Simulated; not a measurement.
# Relaxation around Sb on the N site in AlN

Sb on the N site in AlN, a crystal with space group P6₃mc: charge state −1, in a supercell of 72 atoms whose total spin moment was set to 1 μB. The atoms were relaxed with r²SCAN.

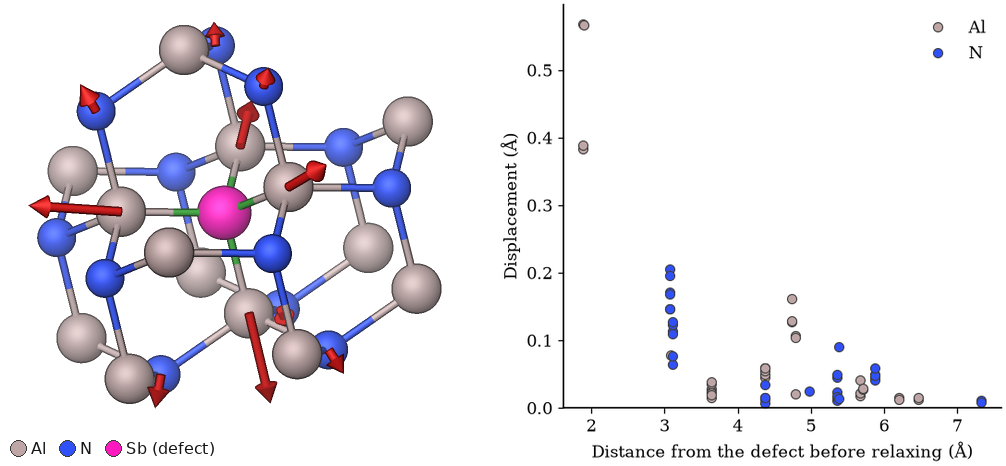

Left: the surroundings of the defect before relaxing, with arrows 3 times as long as the displacements. Right: how far each other atom moves.

The nearest neighbours of the Sb atom are four Al. Their distance from it grows from 1.89 to 2.37 Å on average. Sb itself leaves the site's centre by 0.12 Å. The largest displacement of another atom is 0.57 Å; beyond 4.7 Å, half the shortest distance between a defect and its periodic image, no atom moves by more than 0.17 Å.

Cost of the run (relaxation of atoms, r2SCAN, spin-polarised, Al36SbN35, 72 atoms, charge -1, k-mesh 1×1×1, cutoff 500 eV): 4 min of wall time on 4 threads of Arm Neoverse V2, shared host.
